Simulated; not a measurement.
# Where F_i (void) puts its levels in the gap of C (Fd-3m)

Wanted: the transition levels of a interstitial in C (Fd-3m), from a cell of 128 host atoms with 1 F put in.

Calculated with an electronic-structure code; place-levels on PBEsol runs: charge-transition levels and formation energies with image-charge correction and potential alignment at the atomic sites; PAW set soft_1.

The experiments to compare with:

For C, diamond (bulk crystal), “Enhanced Electron Emission Performance and Air‐Surface Stability in ScO‐Terminated Diamond for Thermionic Energy Converters” (2024, pmc:11600692) quotes earlier work: band gap (experimental band gap used as input) 5.47 eV [Literature experimental gap used as input, no source or temperature given; indirect gap …].

## (1) The starting structure

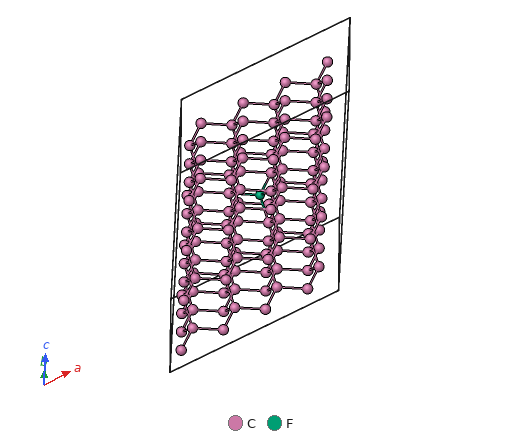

The cell as given, slightly off an axis (carbon pink, fluorine teal).

The cell holds 129 atoms: 128 C and 1 F. Cell: a = 10.052 Å, b = 10.052 Å, c = 10.052 Å, α = 60.0°, β = 60.0°, γ = 60.0°. It derives from C (space group Fd-3m). Nearest the centre at fractional (0.188, 0.688, 0.688): F129 at 0.00 Å, C61 at 1.54 Å, C55 at 1.54 Å, C31 at 1.54 Å, C63 at 1.54 Å, C54 at 1.78 Å, C56 at 1.78 Å, C62 at 1.78 Å.

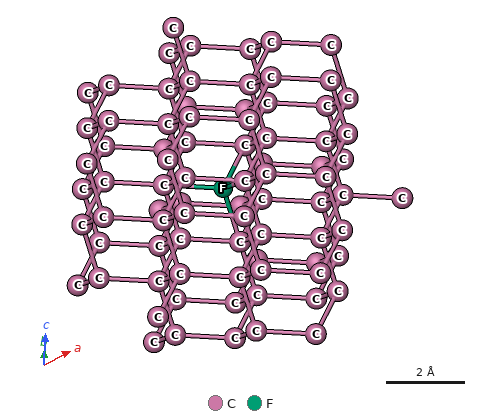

The atoms within 5 Å of the centre.

Known beforehand: the electronic dielectric constant, 5.87, and the static one, 5.87, from a response run on this crystal (DFPT, PBEsol) at that run's own cell.

The cell's shortest repeat is 10.1 Å.

## (2) Charge states

Levels follow from differences of total energies between charge states, each relaxed by itself.

Random displacements of about 0.05 Å break the site symmetry at the start, so that the relaxation can reach a distorted minimum if there is one. Forces are taken at one point at (¼, ¼, ¼). The cell holds 1 electron more than the neutral one, with a uniform background that keeps it neutral on the whole.

The sampling was tested on the host first: at the k-points planned (1x1x1 shifted 0.25 0.25 0.25) its energy lies 0.034 eV an atom from the dense-mesh value, so the final energies take a denser sampling.

One of the inputs; charge, spin and start change from state to state.

Contents of qm1.relax/input.yaml:

```yaml
crystal:
  lattice:
    - [0.0, 7.10752372, 7.10752372]
    - [7.10752372, 0.0, 7.10752372]
    - [7.10752372, 7.10752372, 0.0]
  atoms:
    - { symbol: C, position: [0.0, 0.0, 0.0] }
    - { symbol: C, position: [0.0625, 0.0625, 0.0625] }
[... 14 atom lines left out ...]
    - { symbol: C, position: [0.0, 0.5, 0.0] }
[... 5 atom lines left out ...]
    - { symbol: C, position: [0.0, 0.5, 0.75] }
    - { symbol: C, position: [0.0625, 0.5625, 0.8125] }
[... 4 atom lines left out ...]
    - { symbol: C, position: [0.0, 0.75, 0.5] }
    - { symbol: C, position: [0.0625, 0.8125, 0.5625] }
    - { symbol: C, position: [0.0, 0.75, 0.75] }
    - { symbol: C, position: [0.0625, 0.8125, 0.8125] }
[... 4 atom lines left out ...]
    - { symbol: C, position: [0.25, 0.0, 0.5] }
[... 11 atom lines left out ...]
    - { symbol: C, position: [0.25, 0.5, 0.0] }
[... 3 atom lines left out ...]
    - { symbol: C, position: [0.25, 0.5, 0.5] }
    - { symbol: C, position: [0.3125, 0.5625, 0.5625] }
    - { symbol: C, position: [0.25, 0.5, 0.75] }
    - { symbol: C, position: [0.3125, 0.5625, 0.8125] }
[... 4 atom lines left out ...]
    - { symbol: C, position: [0.25, 0.75, 0.5] }
    - { symbol: C, position: [0.3125, 0.8125, 0.5625] }
    - { symbol: C, position: [0.25, 0.75, 0.75] }
[... 21 atom lines left out ...]
    - { symbol: C, position: [0.5, 0.5, 0.5] }
[... 1 atom line left out ...]
    - { symbol: C, position: [0.5, 0.5, 0.75] }
[... 5 atom lines left out ...]
    - { symbol: C, position: [0.5, 0.75, 0.5] }
[... 35 atom lines left out ...]
    - { symbol: F, position: [0.1875, 0.6875, 0.6875] }
  host:
    repeats: [4, 4, 4]
    atoms:
      - { symbol: C, position: [0.0, 0.0, 0.0] }
      - { symbol: C, position: [0.25, 0.25, 0.25] }
total_charge: -1
basis:
  ecutwfc: 420
  xc_grid: 2
hamiltonian:
  xc: pbesol
  pseudopotentials: { kind: paw, paw: { folder: soft_1 }, xc_functional: pbe }
kpoints:
  mp_grid: { grid: [1, 1, 1], shift: [0.25, 0.25, 0.25] }
scf:
  occupations: { method: fixed }
  max_iter: 100
output:
  forces: true
  charged_corrections:
    epsilon: 5.87
    static_epsilon: 5.87
    defect_position: [0.1875, 0.6875, 0.6875]
relax:
  f_tol: 0.02
  max_steps: 80
  random_displacement: { amplitude: 0.05, seed: 8563 }
checkpoint:
  write: "../qm1.relax.run"
  compress: false
  write_wavefunctions: true
  write_every: 100000
```

On the command line:

```bash
$ dft run input.yaml --threads 4 --pin off --max-ram 7536MiB --backend cpu --events-out ev --progress --plain --runs-dir out
```

Defect states can disperse in a cell of this size, so the energy is taken again at a 2×2×2 shifted mesh, on the relaxed structure.

The run of this state that the levels use, under PBEsol:

Contents of qm1.point/input.yaml:

```yaml
crystal:
  checkpoint: "../qm1.relax.run"
  host: checkpoint
total_charge: -1
basis:
  ecutwfc: 420
  xc_grid: 2
hamiltonian:
  xc: pbesol
  pseudopotentials: { kind: paw, paw: { folder: soft_1 }, xc_functional: pbe }
kpoints:
  mp_grid: { grid: [2, 2, 2], shift: [0.5, 0.5, 0.5] }
scf:
  occupations: { method: fermi_dirac, width: 0.01 }
  max_iter: 100
output:
  forces: true
  eigenvalues: true
  charged_corrections:
    epsilon: 5.87
    static_epsilon: 5.87
    defect_position: [0.1875, 0.6875, 0.6875]
  eigenstates: { localisation: true }
  populations: true
  band_densities: [{ bands: [v1, v1] }, { bands: [c1, c1] }]
  write_density: true
  write_potential: true
  volumetric_format: npy
checkpoint:
  read: "../qm1.relax.run"
  write: "../qm1.point.run"
  compress: false
  write_wavefunctions: false
  write_every: 100000
```

Relaxations under PBEsol at one point at (¼, ¼, ¼); times on 4 threads of Arm Neoverse V1, shared host:

```
charge  moment (μB)  occupations    outcome  steps  largest displacement against the far atoms (Å)     time
    −1            0        fixed  converged      8                                            0.13  2.1 min
     0            1        fixed  converged     16                                            1.08  8.8 min
```

Single points under PBEsol at a 2×2×2 shifted mesh; times on 4 threads of Arm Neoverse V1, shared host:

```
charge  moment (μB)  occupations    outcome     time
    −1            0  fermi-dirac  converged  2.3 min
     0            1  fermi-dirac  converged  5.1 min
```

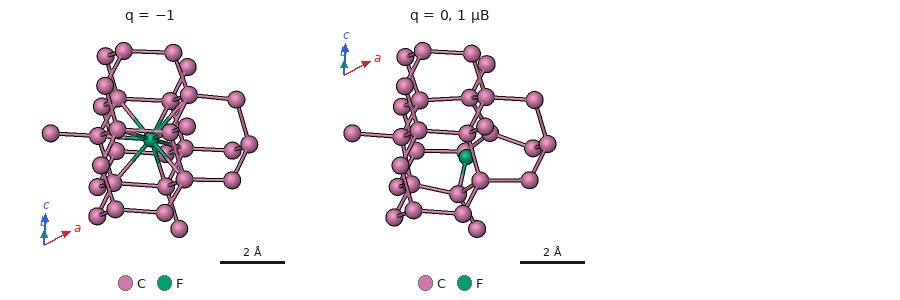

The structures near the centre after relaxation with PBEsol, by charge.

Distances (Å) from F129 to the nearest atoms after relaxation with PBEsol:

```
charge  moment (μB)      1.      2.      3.      4.      5.      6.
    −1            0  C 1.66  C 1.66  C 1.66  C 1.67  C 1.89  C 1.89
     0            1  C 1.30  C 1.53  C 1.87  C 1.96  C 1.98  C 2.21
```

## (3) place-levels, PBEsol

A charged cell interacts with its images and the background, and its potential has another zero than the host's. place-levels removes the first by a point-charge model, screened by the static dielectric constant since the ions have relaxed around the charge, and the second by comparing potentials at atoms far from the defect.

The host is a run of the defect-free crystal in the same cutoffs, grids and k-points, so that basis and sampling errors cancel in part in the differences. The host is run in a cell of 2 atoms on a matching mesh. Its band edges are searched through the zone by a band path, so the gap is smaller than, or equal to, that on the mesh. Chemical potentials are energies per atom of F (F2 molecule), run with the same functional and cutoff.

Contents of levels.point.yaml:

```yaml
host:
  run: host.point.run
states: [qm1.point.run, q0_M1.point.run]
geometry_from:
  qm1.point.run: qm1.relax.run
  q0_M1.point.run: q0_M1.relax.run
  host.point.run: host.relax.run
chemical_potentials:
  F:
    energy: -797.650638
    dataset: "<sha256 of the dataset>"
epsilon: 5.87
static_epsilon: 5.87
vertical:
  - { from: qm1.point.run, to: qm1.point_neutral.run }
```

On the command line:

```bash
$ dft place-levels levels.point.yaml -- --threads 4 --pin off --max-ram 7536MiB
```

Numbers of over 12 decimals in the logs are rounded to 6 here.

The program printed:

```text
(0/-1) 5.876 eV above the valence edge, in the conduction band
formation energy of charge 0: +11.475 eV with the Fermi level at the valence edge
formation energy of charge -1: +17.351 eV with the Fermi level at the valence edge
vertical -1 to 0: no energy, since no alignment is typed
  the change from vertical[0].from (qm1.point.run) to vertical[0].to (qm1.point_neutral.run): by its potential at epsilon 5.87 it stands at 0.194 0.692 0.692, with an rms radius of about 2.2 Å (1.3 1.3 1.3 Å across the planes of the cell's vectors); [...]
  edges by pbesol, gap 4.020 eV; the host is sampled to repeats of 20.10 Å
  the defect's cells are sampled to repeats of 20.10 Å, like sampling
  charge 0: +0.000 eV for its dipole among its images, +0.024 omitted
  charge -1: -32340.3682 eV with its correction of +0.257 eV, at epsilon 5.87, aligned at sites: +0.1383 eV, mean over 46 atomic sites at or beyond 5.03 Å from the defect at [0.1875, 0.6875, 0.6875], with +0.000000 for the charge's moments and without [...]
  vertical[0].to (qm1.point_neutral.run): levels filled in part (TS 0.004 eV): its energy is of no whole electron's
```

Elapsed: 0.35 s, on 4 threads of Arm Neoverse V1, shared host.

Levels between the charges placed, in eV above the valence top:

```
        gap (eV)  (0/−1)
PBEsol      4.02    5.88
```

Corrections by state:

```
charge  moment (μB)  image terms and alignment (eV)  band filling (eV)  ε used  over the lowest of its charge, as the program ranks them, band filling apart (eV)
     0          1.0                           0.000                  -       -                                                                              0.000
    −1          0.0                           0.257                  -    5.87                                                                              0.000
```

The charged structures listed were also run neutral, and place-levels reads from each pair, by the potential or the spins, how wide the charge is by which they differ; that can be the carrier of either run.

```
charge  rms radius (Å)  spread where it is widest against the cell (Å)  wide from (Å)  reading
    −1             2.2                                            1.28           1.42   narrow
```

The neutral runs of these pairs need not share the spin of the lowest neutral state, and very wide values only mean spread over the cell.

Formation energies (eV), elemental references (Δμ(F) = 0.00 eV):

```
charge  Fermi level at the valence top  at the conduction bottom
     0                           11.47                     11.47
    −1                           17.35                     13.33
```

## (4) The same at the relaxations' own k-points

The relaxations' own energies give the levels at their sampling, for comparison.

Contents of levels.relax_mesh.yaml:

```yaml
host:
  run: host.relax.run
states: [qm1.relax.run, q0_M1.relax.run]
chemical_potentials:
  F:
    energy: -797.650638
    dataset: "<sha256 of the dataset>"
```

On the command line:

```bash
$ dft place-levels levels.relax_mesh.yaml -- --threads 4 --pin off --max-ram 7536MiB
```

The program printed:

```text
(0/-1) 5.847 eV above the valence edge, in the conduction band
formation energy of charge 0: +11.250 eV with the Fermi level at the valence edge
formation energy of charge -1: +17.097 eV with the Fermi level at the valence edge
  edges by pbesol, gap 4.011 eV; the host is sampled to repeats of 10.05 Å
[... the lines on each state left out ...]
```

Wall time 0.14 s (4 threads).

Levels between neighbouring charges, in eV above the valence top:

```
                        gap (eV)  (0/−1)
one point at (¼, ¼, ¼)      4.01    5.85
  a 2×2×2 shifted mesh      4.02    5.88
```

Going from one point at (¼, ¼, ¼) to a 2×2×2 shifted mesh moves the levels that carry no band-filling term by up to 0.03 eV and formation energies against the elements by up to 0.25 eV.

## (5) Summary of results

```
gap of the host                                                             : 4.02 eV (PBEsol)
level (0/minus 1)                                                           : 5.88 eV above the valence top, past the conduction bottom
lowest of the charges placed, just above the valence top (0.02 eV)          : 0
lowest of the charges placed, just below the conduction bottom (0.02 eV)    : 0
lowest formation energy at mid-gap of the charges run, elemental references : 11.47 eV
```

In words: Of the charges placed (−1 and 0), 0 is the lowest from 0.02 eV above the valence top to 0.02 eV below the conduction bottom, a gap of 4.02 eV. Charges above 0 were not placed, so these runs say nothing of levels that involve them. States placed: 0 at 1 μB; −1 at 0 μB. Other spin states or structures, where not listed, weren't placed. At charge 0 the atom put in ends up to 1.1 Å from its starting place, so the name tells the start alone and the levels can join different sites. F is taken at its element; compounds, which aren't counted here, bound the chemical potentials and would shift these formation energies. Going from one point at (¼, ¼, ¼) to a 2×2×2 shifted mesh moves the levels that carry no band-filling term by up to 0.03 eV and formation energies against the elements by up to 0.25 eV. Keep in mind: PBEsol makes the gap too small and tends to spread out bound carriers; where a gas molecule sets a chemical potential or the host's formation energy, its binding is uncorrected; force components of up to 0.20 eV/Å remain in a run at the final settings.

Comparison with the measured values:

```
                             quantity  measured           PBEsol
band gap (least gap of the host) (eV)      5.47  4.02 (-1.45 eV)
```

Measured values from pmc:11600692 (2024).

Verdict: The band gap is off by -1.45 eV: a clear miss. Local and semilocal functionals usually give gaps below the measured ones. Zero-point and thermal motion shift the measured gap.

[Logs are printed without paths, hosts, clocks, repeated set-up lines and the standing remarks that a program may print on its own settings, such as how far it seeks lower states.]

[Hosts, paths, dates, database ids (printed as entryN), source tags and the programs' standing remarks are cut or masked in the printed files.]

[Where a table of states has a column of steps, it counts the stored structures, which are thinned; the runs took as many ionic steps or more.]

[A defect's name tells the site on which it was built; relaxed atoms can leave that site.]

[For some hosts the program warned that the k-mesh of the response run may be too coarse for force constants and the static dielectric constant; such warnings are not shown here.]
